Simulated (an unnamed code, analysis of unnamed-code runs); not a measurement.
# Hyperfine coupling of the H centre (neutral interstitial F) in CaF2 (PBE0), part 2 of 2

How near does this set-up come to the measured hyperfine coupling? Subject: H centre (neutral interstitial F) in CaF2. Set-up: PBE0, 96-site cell, PBE lattice, 420 eV, k: the zone centre alone, relaxed with the hybrid. The model is a cell of 96 host atoms with 1 F put in. The isotropic coupling follows from the spin density at the nucleus, the nuclear g-factor and the total spin. Exact exchange opens the gap, stiffens bonds and lessens the self-interaction error, at many times the cost.

unnamed code; PBE0, 96-site cell, PBE lattice, 420 eV, k: the zone centre alone, relaxed with the hybrid.

So far: Starting point; Relaxation, charge 0.

In doubt: the hybrid run may have settled on a false gap or state (step 2), so the values of those runs are not to be relied on.

## 2. Relaxation, charge 0 (continued)

Level of this step: plane-wave PAW DFT, PBE0; relaxation of all atoms of a defect supercell (unnamed code).

Step by step:

```csv
step,energy less that of the first step (eV),largest force component (eV/Å)
1,0.0000,1.5535
2,-0.5137,0.7918
3,-0.6268,0.8745
4,-0.7574,0.3645
5,-0.8022,0.0934
6,-0.7726,0.2245
7,-0.8089,0.0119
```

Relaxation step 6 was tried and not accepted.

The run keeps the 6 symmetry operations that it works with, so distortions that break them were not tested.

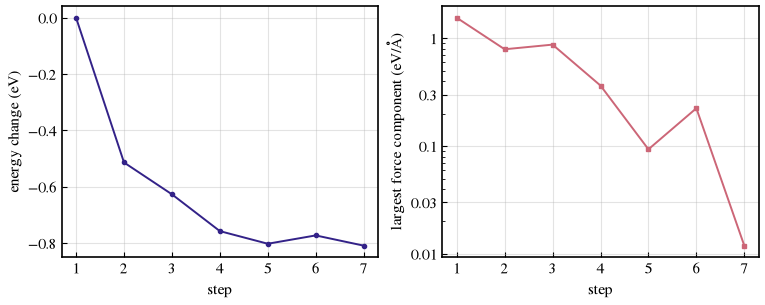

Energy and largest force along the relaxation.

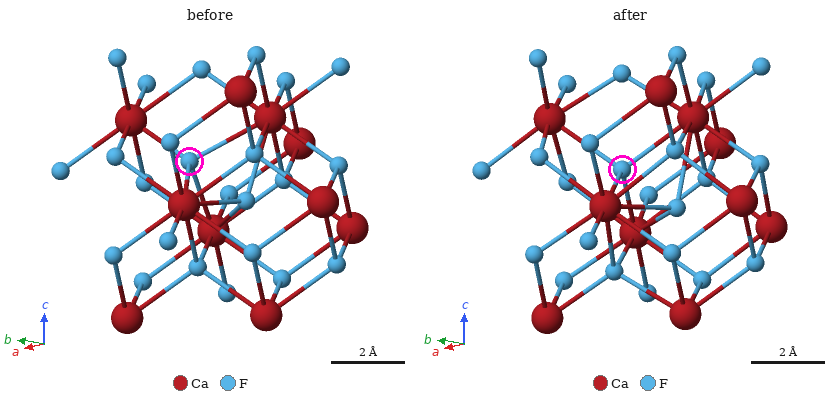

Before and after: the atoms that start within 5 Å of the centre. F12, which moves most, is ringed if it is among them.

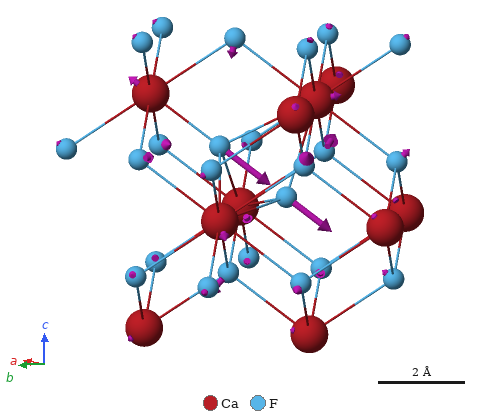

Displacements in the relaxation near the centre, exaggerated; the longest in the cell stands for 0.41 Å.

The atoms that moved most (Å):

```csv
atom,dx,dy,dz,length
F12,-0.237,-0.237,-0.237,0.410
F97,-0.207,-0.207,-0.207,0.359
F6,-0.134,0.081,0.081,0.177
F7,0.081,-0.134,0.081,0.177
F8,0.081,0.081,-0.134,0.177
Ca85,0.054,0.054,0.054,0.093
F31,0.009,-0.090,0.009,0.091
F20,0.009,0.009,-0.090,0.091
```

Neighbours of F97 at the end:

```csv
atom,distance (Å)
F12,1.913
F6,2.458
F7,2.458
F8,2.458
Ca16,2.569
Ca50,2.569
Ca27,2.569
F11,2.619
F10,2.619
F9,2.619
```

Read from the output:

- free energy: -110910.7576 eV
- total moment: 1 μB
- integral of the absolute spin density: 1.137 μB
- spin contamination: 0.005422

The relaxation ends 8.3 meV an atom lower, with a largest force component of 0.012 eV/Å.

## 3. Contact spin densities

The relaxed structure is kept, and the final numbers are taken at the final level and k-points.

This step: plane-wave PAW DFT, PBE0; single point of a defect supercell.

The input, point/input.yaml:

```yaml
crystal:
  lattice:
    - [11.02087041, 0.0, 0.0]
    - [0.0, 11.02087041, 0.0]
    - [0.0, 0.0, 11.02087041]
  atoms:
    - { symbol: Ca, position: [0.001733853, 0.001733853, 0.001733853] }
    - { symbol: Ca, position: [0.000632935, 0.252209729, 0.252209729] }
[... 3 atom lines left out ...]
    - { symbol: F, position: [0.112813059, 0.382370179, 0.382370179] }
    - { symbol: F, position: [0.382370179, 0.112813059, 0.382370179] }
    - { symbol: F, position: [0.382370179, 0.382370179, 0.112813059] }
[... 3 atom lines left out ...]
    - { symbol: F, position: [0.371838033, 0.371838033, 0.371838033] }
[... 3 atom lines left out ...]
    - { symbol: Ca, position: [0.245113376, 0.245113376, 0.501691095] }
[... 3 atom lines left out ...]
    - { symbol: F, position: [0.375853352, 0.375853352, 0.616820168] }
[... 6 atom lines left out ...]
    - { symbol: Ca, position: [0.245113376, 0.501691095, 0.245113376] }
[... 3 atom lines left out ...]
    - { symbol: F, position: [0.375853352, 0.616820168, 0.375853352] }
[... 18 atom lines left out ...]
    - { symbol: Ca, position: [0.501691095, 0.245113376, 0.245113376] }
[... 3 atom lines left out ...]
    - { symbol: F, position: [0.616820168, 0.375853352, 0.375853352] }
[... 30 atom lines left out ...]
    - { symbol: Ca, position: [0.50485821, 0.50485821, 0.50485821] }
[... 11 atom lines left out ...]
    - { symbol: F, position: [0.271615773, 0.271615773, 0.271615773] }
basis:
  ecutwfc: 420
  xc_grid: 2
hamiltonian:
  xc: pbe0
kpoints:
  mp_grid: { grid: [1, 1, 1] }
magnetization:
  spin_polarized: true
  initial_magnetization: 1
  spin_locking: { lock_magnetization: hard }
scf:
  occupations: { method: fermi_dirac, width: 0.01 }
  max_iter: 120
output:
  forces: true
  efg: {}
  eigenvalues: true
checkpoint:
  read: "../relax.run"
```

Run with:

```
> dft run input.yaml --threads 4 --pin off --max-ram 14131MiB --backend cpu --events-out ev --progress --plain --runs-dir out
```

Numbers of over 12 decimals in the logs are rounded to 6 here.

Log:

```text
[...]
Crystal: 97 atoms, lattice volume = 1338.590 Å³
Basis set: ecut = 420 eV, 26145 PW (Γ), exchange–correlation on 150×150×150 points (8 copies of the dense FFT grid, shifted against one another)
Bands: 485, of which v1, the nominal top of the filled ones, is band 388 counted from 1 (387 counted from 0)
Symmetry: 6 space group operations
[...]
k-points: 1
[...]
Stability of the state it starts from, as read at its close in the collinear treatment: not read, because the functional holds exact exchange (a hybrid, or Hartree-Fock), whose exchange loop this test does not read (fock_operator); its run was given moments
[...]
Frozen-core exchange: fock
[...]
atom  12  F  V_zz =   +17.415886   η = 0.0000   by run symmetry: allowed
[...]
atom  16  Ca V_zz =    -0.758794   η = 0.1960   by run symmetry: allowed
[...]
atom  27  Ca V_zz =    -0.758794   η = 0.1960   by run symmetry: allowed
[...]
atom  31  F  V_zz =    -0.243385   η = 0.1628   by run symmetry: allowed
[...]
atom  50  Ca V_zz =    -0.758794   η = 0.1960   by run symmetry: allowed
[...]
atom  54  F  V_zz =    -0.243385   η = 0.1628   by run symmetry: allowed
[...]
atom  97  F  V_zz =   +34.729593   η = 0.0000   by run symmetry: allowed
[...]
--- Band table (eV) ---
[...]
[key lines of the parts left out:]
Magnetization: 1.0000 μB (388.0000 up, 387.0000 down)
Free energy (F): -110910.757629 eV
Fermi energy:    3.194529 (↑ 6.128043, ↓ 3.191701) eV
```

Wall time 11 min (4 threads of Arm Neoverse V1, shared host); peak memory 5.7 GiB; 42 min of CPU time.

Read from the output:

* free energy: -110910.7576 eV
* total moment: 1 μB
* integral of the absolute spin density: 1.137 μB
* spin contamination: 0.005422

The largest moments in the atoms' spheres: F97 0.60, F12 0.34, F5 0.01, F9 0.00, F11 0.00, F10 0.00 μB.

Isotropic hyperfine couplings from the contact spin densities (Fermi contact term with core polarisation, no dipolar part), the largest:

```csv
atom,isotope,distance from the centre (Å),contact spin density (e/Å³),A (MHz)
F12,19F,0.75,0.926,577.1
F97,19F,1.17,0.687,428.2
F5,19F,3.92,0.0294,18.3
F6,19F,2.54,-0.0152,-9.4
F7,19F,2.54,-0.0152,-9.4
F8,19F,2.54,-0.0152,-9.4
F20,19F,3.20,0.00703,4.4
F31,19F,3.20,0.00703,4.4
F54,19F,3.20,0.00703,4.4
F9,19F,3.33,0.00622,3.9
```

## 4. What came out

```yaml
19f_on_the_interstitial_side_contact_part: 428.2 MHz
19f_on_the_lattice_side_contact_part: 577.1 MHz
integral_of_the_absolute_spin_density: 1.14 μB
time_of_the_whole_chain: 2.1 h on 4 threads
```

In words: 19F on the interstitial side, contact part: computed 428.2 MHz, measured 644.6 MHz; 216.4 MHz (34 %) below the measurement. 19F on the lattice side, contact part: computed 577.1 MHz, measured 619.4 MHz; 42.3 MHz (7 %) below the measurement. Only the isotropic (Fermi contact) part is computed, with core polarisation; no vibrational averaging. Limits: the zone centre alone is a coarse sampling for this cell.

[Logs are printed without paths, hosts, clocks, repeated set-up lines and the standing remarks that a program may print on its own settings, such as how far it seeks lower states.]

[Hosts, paths, dates, database ids (printed as entryN), source tags and the programs' standing remarks are cut or masked in the printed files.]

[For some hosts the program warned that the k-mesh of the response run may be too coarse for force constants and the static dielectric constant; such warnings are not shown here.]
